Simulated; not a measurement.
# Geometry relaxation of ScCu (part 1 of 2)

System: ScCu (2 atoms in the cell).
Method: DFT, LDA, plane waves, PAW, no spin polarisation.

The structure derives from an entry of the Crystallography Open Database. Figures and captions count atoms from 1; the log counts them from 0 in places.

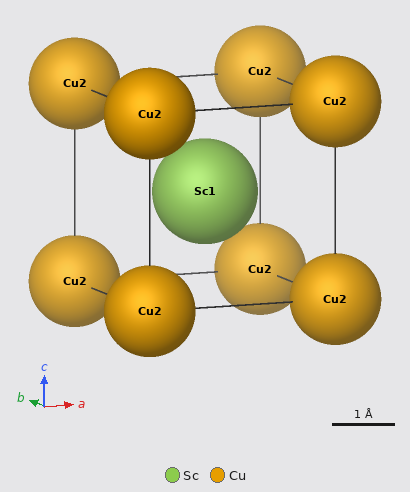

*The input geometry (spheres-only view of the cell of the calculation, seen slightly off an axis; atoms are numbered from 1 in the order of the input). An atom can appear more than once, as a periodic image.*

**The input**
```yaml
crystal:
  lattice:
    - [3.256, 0.0, 0.0]
    - [0.0, 3.256, 0.0]
    - [0.0, 0.0, 3.256]
  atoms:
    - { symbol: Sc, position: [0.5, 0.5, 0.5] }
    - { symbol: Cu, position: [0.0, 0.0, 0.0] }
kpoints:
  mp_grid: { grid: [13, 13, 13] }
scf:
  occupations: { method: fermi_dirac, width: 0.05 }
hamiltonian:
  xc: lda
  pseudopotentials: { kind: paw }
output:
  forces: true
  stress: true
  write_density: true
  write_potential: true
  elf: true
  volumetric_format: npy
relax:
  f_tol: 0.005
  max_steps: 50
  cell: {}
basis:
  xc_grid: 3
```

Launch command:
```bash
dft run input.yaml --threads 1 --pin off --max-ram 2048MiB --backend cpu --events-out ev --progress --plain --runs-dir out
```

**The program's output**
```
Engine: dft, aarch64-unknown-linux-gnu
Pseudopotentials: kind: paw
Pseudopotential: Sc, paw, valence charge 11, recommended cutoff 420 eV (normal), Sc.paw
Pseudopotential: Cu, paw, valence charge 19, recommended cutoff 420 eV (normal), Cu.paw
Functional definition: SPW92
  exchange = slater_x
  correlation = pw_c
Crystal: 2 atoms, lattice volume = 34.519 Å³
Basis set: ecut = 420 eV, 691 PW (Γ), exchange–correlation on 72×72×72 points (27 copies of the dense FFT grid, shifted against one another)
Bands: 19, of which v1, the nominal top of the filled ones, is band 15 counted from 1 (14 counted from 0)
Symmetry: 48 space group operations
Space group: Pm-3m (ITA 221), of the structure as read, at distance tolerance 3.3e-5 Å
k-points: 84 of 2197
Non-local potential: Sc, projectors of the file, l = 0: 3, l = 1: 2, l = 2: 3, l = 3: 1
Non-local potential: Cu, projectors of the file, l = 0: 3, l = 1: 2, l = 2: 3, l = 3: 1
PAW form: soft (Blöchl's): semilocal exchange-correlation on the pseudo side does not see the compensation charge
PAW frozen core: Sc, regenerated for the run's functional, and the local potential with it (the file was generated under x = pbe(κ = 0.804, μ = 0.2195149727645171), c = pbe(β = 0.06672455060314922))
PAW frozen core: Cu, regenerated for the run's functional, and the local potential with it (the file was generated under x = pbe(κ = 0.804, μ = 0.2195149727645171), c = pbe(β = 0.06672455060314922))
PAW one-centre angular grid: Sc, 590 points (default); XC on 64 Gauss nodes
PAW one-centre angular grid: Cu, 590 points (default); XC on 64 Gauss nodes
Initial density: superposition of atomic densities (neutral atoms: chi_scale 0, normalization atom), corrected by the library's trained network
Initial wavefunctions: pseudopotential atomic-orbital guess
Functional: x = slater, c = lda
SCF iter   1: F=—  HF=-8645.231845 eV  |F-HF|=—  |Δ(HF+E_count)|=         —  Δρ=1.38e-2  dr2=3.09e-2  ethr=1.77e-3  ⟨swp⟩=3.2  Hψ=6126  notcnv=0
preconditioner: auto → none  [metal: Δε(μ)=0.015 eV  Ē_g=12.278 eV  σ=0.050 eV  W_gap=0.07  n_scr=6 (ndim 8)  ℏωp=28.3 eV  f_vac=0.000  D(μ)=1.60/eV (n_scr^D=18)  sad-step TF]
SCF iter   2: F=—  HF=-8645.225112 eV  |F-HF|=—  |Δ(HF+E_count)|=   6.73e-3  Δρ=3.17e-3  dr2=4.16e-3  ethr=1.03e-4  ⟨swp⟩=2.0  Hψ=3132  notcnv=0
SCF iter   3: F=—  HF=-8645.224154 eV  |F-HF|=—  |Δ(HF+E_count)|=   9.58e-4  Δρ=1.21e-3  dr2=3.31e-4  ethr=1.39e-5  ⟨swp⟩=2.8  Hψ=2760  notcnv=0
SCF iter   4: F=—  HF=-8645.224101 eV  |F-HF|=—  |Δ(HF+E_count)|=   5.29e-5  Δρ=3.54e-4  dr2=1.39e-5  ethr=1.10e-6  ⟨swp⟩=1.8  Hψ=1990  notcnv=0
SCF iter   5: F=—  HF=-8645.224102 eV  |F-HF|=—  |Δ(HF+E_count)|=   3.49e-7  Δρ=1.16e-5  dr2=5.19e-8  ethr=4.63e-8  ⟨swp⟩=1.2  Hψ=1668  notcnv=0
SCF iter   6: F=-8645.224102 eV  HF=-8645.224102 eV  |F-HF|=3.60e-10  |Δ(HF+E_count)|=   2.19e-9  Δρ=3.68e-6  dr2=2.35e-9  ethr=1.73e-10  ⟨swp⟩=4.7  Hψ=8570  notcnv=0
SCF 1 converged in 6 iterations: F = -8645.224102 eV  dr2 = 2.35e-9
  greatest PAW one-centre occupation: 1.000 electrons in one spin orbital (limit 2), on the Cu atom at site 1 (counted from 0), in its partial waves of l = 0
relax step   1: F+E_penalty+E_count = -8645.22410153 eV  Δ(F+E_penalty+E_count) = +0.000e0 eV  max|allowed force component| = 3.188e-30 eV/Å  Δτ_max = 0.0000 Å  P = -7.543 GPa  Ω = 34.519 Å³  (6 SCF iters, dr2 threshold 1.00e-7 eV, accepted)
Crystal: 2 atoms, lattice volume = 30.034 Å³
Basis set: ecut = 420 eV, 587 PW (Γ), exchange–correlation on 72×72×72 points (27 copies of the dense FFT grid, shifted against one another)
Initial density: handed on by an earlier stage of this run
Initial wavefunctions: those handed on with the density
SCF iter   1: F=—  HF=-8645.469367 eV  |F-HF|=—  |Δ(HF+E_count)|=         —  Δρ=8.39e-2  dr2=1.74e0  ethr=3.10e-3  ⟨swp⟩=3.4  Hψ=6142  notcnv=0
preconditioner: auto → none  [metal: Δε(μ)=0.048 eV  Ē_g=12.333 eV  σ=0.050 eV  W_gap=0.23  n_scr=6 (ndim 8)  ℏωp=30.3 eV  f_vac=0.000  D(μ)=1.91/eV (n_scr^D=18)]
SCF iter   2: F=—  HF=-8645.291125 eV  |F-HF|=—  |Δ(HF+E_count)|=   1.78e-1  Δρ=1.74e-2  dr2=1.36e-1  ethr=3.10e-3  ⟨swp⟩=2.0  Hψ=2578  notcnv=0
SCF iter   3: F=—  HF=-8645.264203 eV  |F-HF|=—  |Δ(HF+E_count)|=   2.69e-2  Δρ=1.06e-2  dr2=2.89e-2  ethr=4.52e-4  ⟨swp⟩=2.5  Hψ=2579  notcnv=0
SCF iter   4: F=—  HF=-8645.260197 eV  |F-HF|=—  |Δ(HF+E_count)|=   4.01e-3  Δρ=1.59e-3  dr2=6.94e-4  ethr=9.63e-5  ⟨swp⟩=2.3  Hψ=2067  notcnv=0
SCF iter   5: F=—  HF=-8645.260129 eV  |F-HF|=—  |Δ(HF+E_count)|=   6.80e-5  Δρ=7.13e-4  dr2=1.37e-4  ethr=2.31e-6  ⟨swp⟩=1.7  Hψ=2181  notcnv=0
SCF iter   6: F=—  HF=-8645.260105 eV  |F-HF|=—  |Δ(HF+E_count)|=   2.42e-5  Δρ=2.73e-4  dr2=1.98e-5  ethr=4.55e-7  ⟨swp⟩=1.2  Hψ=1640  notcnv=0
SCF iter   7: F=—  HF=-8645.260102 eV  |F-HF|=—  |Δ(HF+E_count)|=   3.07e-6  Δρ=4.70e-5  dr2=6.00e-7  ethr=6.60e-8  ⟨swp⟩=1.8  Hψ=1992  notcnv=0
SCF iter   8: F=-8645.260102 eV  HF=-8645.260102 eV  |F-HF|=2.97e-8  |Δ(HF+E_count)|=   8.48e-8  Δρ=1.16e-5  dr2=3.47e-8  ethr=6.67e-10  ⟨swp⟩=7.0  Hψ=8526  notcnv=0
SCF 2 converged in 8 iterations: F = -8645.260102 eV  dr2 = 3.47e-8
relax step   2: F+E_penalty+E_count = -8645.26010182 eV  Δ(F+E_penalty+E_count) = -3.600e-2 eV  max|allowed force component| = 3.270e-30 eV/Å  Δτ_max = 0.0000 Å  P = +6.776 GPa  Ω = 30.034 Å³  energy of the carried Pulay correction = +1.015e-3 eV  (8 SCF iters, dr2 threshold 2.00e-7 eV, accepted)
Crystal: 2 atoms, lattice volume = 32.001 Å³
Basis set: ecut = 420 eV, 619 PW (Γ), exchange–correlation on 72×72×72 points (27 copies of the dense FFT grid, shifted against one another)
iter 1 solved again at ethr=9.78e-4 eV; its pass at ethr=3.10e-3 eV (dr2=2.93e-1 eV) is discarded
SCF iter   1: F=—  HF=-8645.340228 eV  |F-HF|=—  |Δ(HF+E_count)|=         —  Δρ=3.31e-2  dr2=2.93e-1  ethr=9.78e-4  ⟨swp⟩=1.0  Hψ=8153  notcnv=0
preconditioner: auto → none  [metal: Δε(μ)=0.014 eV  Ē_g=12.726 eV  σ=0.050 eV  W_gap=0.07  n_scr=6 (ndim 8)  ℏωp=29.4 eV  f_vac=0.000  D(μ)=1.52/eV (n_scr^D=18)]
SCF iter   2: F=—  HF=-8645.298582 eV  |F-HF|=—  |Δ(HF+E_count)|=   4.16e-2  Δρ=6.75e-3  dr2=6.33e-3  ethr=9.78e-4  ⟨swp⟩=2.0  Hψ=2466  notcnv=0
SCF iter   3: F=—  HF=-8645.294244 eV  |F-HF|=—  |Δ(HF+E_count)|=   4.34e-3  Δρ=3.02e-3  dr2=3.07e-3  ethr=2.11e-5  ⟨swp⟩=2.0  Hψ=3863  notcnv=0
SCF iter   4: F=—  HF=-8645.293829 eV  |F-HF|=—  |Δ(HF+E_count)|=   4.15e-4  Δρ=8.25e-4  dr2=2.48e-4  ethr=1.02e-5  ⟨swp⟩=1.1  Hψ=1614  notcnv=0
SCF iter   5: F=—  HF=-8645.293823 eV  |F-HF|=—  |Δ(HF+E_count)|=   6.24e-6  Δρ=2.46e-4  dr2=1.96e-5  ethr=8.27e-7  ⟨swp⟩=2.1  Hψ=1976  notcnv=0
SCF iter   6: F=—  HF=-8645.293825 eV  |F-HF|=—  |Δ(HF+E_count)|=   2.23e-6  Δρ=4.62e-5  dr2=7.30e-7  ethr=6.53e-8  ⟨swp⟩=2.0  Hψ=1975  notcnv=0
SCF iter   7: F=-8645.293825 eV  HF=-8645.293825 eV  |F-HF|=1.68e-8  |Δ(HF+E_count)|=   1.10e-7  Δρ=8.69e-6  dr2=1.81e-8  ethr=6.67e-10  ⟨swp⟩=7.5  Hψ=8941  notcnv=0
SCF 3 converged in 7 iterations: F = -8645.293825 eV  dr2 = 1.81e-8
relax step   3: F+E_penalty+E_count = -8645.29382469 eV  Δ(F+E_penalty+E_count) = -3.372e-2 eV  max|allowed force component| = 2.301e-29 eV/Å  Δτ_max = 0.0000 Å  P = -0.802 GPa  Ω = 32.001 Å³  energy of the carried Pulay correction = +5.528e-4 eV  (7 SCF iters, dr2 threshold 2.00e-7 eV, accepted)
Crystal: 2 atoms, lattice volume = 31.766 Å³
iter 1 solved again at ethr=1.42e-5 eV; its pass at ethr=3.10e-3 eV (dr2=4.25e-3 eV) is discarded
SCF iter   1: F=—  HF=-8645.295102 eV  |F-HF|=—  |Δ(HF+E_count)|=         —  Δρ=4.02e-3  dr2=4.28e-3  ethr=1.42e-5  ⟨swp⟩=1.0  Hψ=6839  notcnv=0
preconditioner: auto → none  [metal: Δε(μ)=0.033 eV  Ē_g=12.531 eV  σ=0.050 eV  W_gap=0.16  n_scr=6 (ndim 8)  ℏωp=29.5 eV  f_vac=0.000  D(μ)=1.55/eV (n_scr^D=18)]
SCF iter   2: F=—  HF=-8645.294544 eV  |F-HF|=—  |Δ(HF+E_count)|=   5.58e-4  Δρ=4.86e-4  dr2=9.66e-5  ethr=1.42e-5  ⟨swp⟩=2.0  Hψ=1961  notcnv=0
SCF iter   3: F=—  HF=-8645.294490 eV  |F-HF|=—  |Δ(HF+E_count)|=   5.33e-5  Δρ=3.72e-4  dr2=4.20e-5  ethr=3.22e-7  ⟨swp⟩=3.0  Hψ=3103  notcnv=0
SCF iter   4: F=—  HF=-8645.294485 eV  |F-HF|=—  |Δ(HF+E_count)|=   5.86e-6  Δρ=4.46e-5  dr2=1.54e-7  ethr=1.40e-7  ⟨swp⟩=2.2  Hψ=1905  notcnv=0
iter 5 did not close the SCF: its close was put off for the readings that it lacked (scf_convergence_deferred on its scf_iter line)
SCF iter   5: F=-8645.294485 eV  HF=-8645.294485 eV  |F-HF|=8.32e-9  |Δ(HF+E_count)|=   2.65e-7  Δρ=7.73e-6  dr2=1.19e-8  ethr=5.13e-10  ⟨swp⟩=2.0  Hψ=2852  notcnv=0
SCF iter   6: F=-8645.294485 eV  HF=-8645.294485 eV  |F-HF|=1.46e-11  |Δ(HF+E_count)|=   1.19e-9  Δρ=5.98e-7  dr2=3.83e-11  ethr=3.98e-11  ⟨swp⟩=4.2  Hψ=8222  notcnv=0
SCF 4 converged in 6 iterations: F = -8645.294485 eV  dr2 = 3.83e-11
relax step   4: F+E_penalty+E_count = -8645.29448484 eV  Δ(F+E_penalty+E_count) = -6.602e-4 eV  max|allowed force component| = 4.339e-30 eV/Å  Δτ_max = 0.0000 Å  P = -0.020 GPa  Ω = 31.766 Å³  energy of the carried Pulay correction = +6.066e-4 eV  (6 SCF iters, dr2 threshold 2.00e-7 eV, accepted)
Initial wavefunctions: pseudopotential atomic-orbital guess (no wavefunctions were taken with the density)
iter 1 solved again at ethr=3.66e-9 eV; its pass at ethr=3.10e-3 eV (dr2=1.10e-6 eV) is discarded
SCF iter   1: F=—  HF=-8645.293926 eV  |F-HF|=—  |Δ(HF+E_count)|=         —  Δρ=1.23e-4  dr2=5.95e-7  ethr=3.66e-9  ⟨swp⟩=3.0  Hψ=10846  notcnv=0
preconditioner: auto → none  [metal: Δε(μ)=0.031 eV  Ē_g=12.554 eV  σ=0.050 eV  W_gap=0.15  n_scr=6 (ndim 8)  ℏωp=29.5 eV  f_vac=0.000  D(μ)=1.55/eV (n_scr^D=18)]
SCF iter   2: F=—  HF=-8645.293926 eV  |F-HF|=—  |Δ(HF+E_count)|=   3.06e-8  Δρ=5.38e-5  dr2=1.17e-7  ethr=1.98e-9  ⟨swp⟩=2.0  Hψ=2081  notcnv=0
SCF iter   3: F=—  HF=-8645.293926 eV  |F-HF|=—  |Δ(HF+E_count)|=   6.95e-9  Δρ=1.96e-5  dr2=4.10e-8  ethr=3.91e-10  ⟨swp⟩=2.0  Hψ=2140  notcnv=0
SCF iter   4: F=—  HF=-8645.293926 eV  |F-HF|=—  |Δ(HF+E_count)|=   9.17e-9  Δρ=6.87e-7  dr2=4.60e-11  ethr=1.37e-10  ⟨swp⟩=2.0  Hψ=2141  notcnv=0
iter 5 did not close the SCF: its close was put off for the readings that it lacked (scf_convergence_deferred on its scf_iter line)
SCF iter   5: F=-8645.293926 eV  HF=-8645.293926 eV  |F-HF|=1.82e-12  |Δ(HF+E_count)|=  2.00e-11  Δρ=1.63e-7  dr2=2.97e-12  ethr=1.00e-12  ⟨swp⟩=1.4  Hψ=1673  notcnv=0
SCF iter   6: F=-8645.293926 eV  HF=-8645.293926 eV  |F-HF|=0.00e0  |Δ(HF+E_count)|=  1.82e-12  Δρ=3.88e-8  dr2=2.82e-13  ethr=1.00e-12  ⟨swp⟩=3.6  Hψ=6049  notcnv=0
SCF 5 converged in 6 iterations: F = -8645.293926 eV  dr2 = 2.82e-13
relax step   5: F+E_penalty+E_count = -8645.29392582 eV  Δ(F+E_penalty+E_count) = +5.590e-4 eV  max|allowed force component| = 2.564e-29 eV/Å  Δτ_max = 0.0000 Å  P = -0.023 GPa  Ω = 31.766 Å³  stress off target by 2.28e-2 GPa  SCF on the basis re-selected at this cell (its energy is not comparable with the rows above)  (6 SCF iters)
```

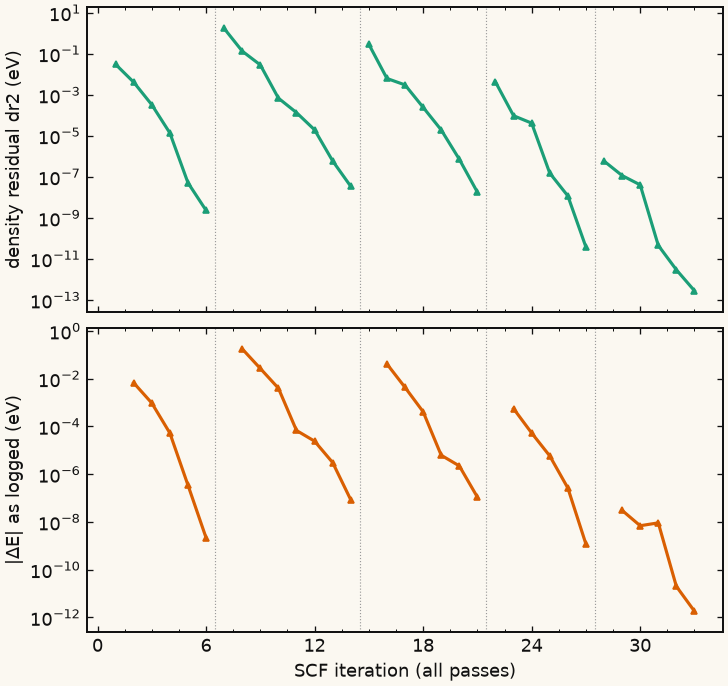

*Convergence of the self-consistent field: density residual dr2 and size of the energy change against the SCF iteration. The dotted lines part the SCF passes of the relaxation: geometry steps, rejected trials and re-solves on a re-selected basis.*

The 5 passes take 6 to 8 iterations each, 33 in all.

The run behind this (2 atoms in its input) took 16 s of wall time on one thread of Arm Neoverse V1, with a peak memory of 0.36 GiB. The host was shared, so the time is rough. The program was a development build.
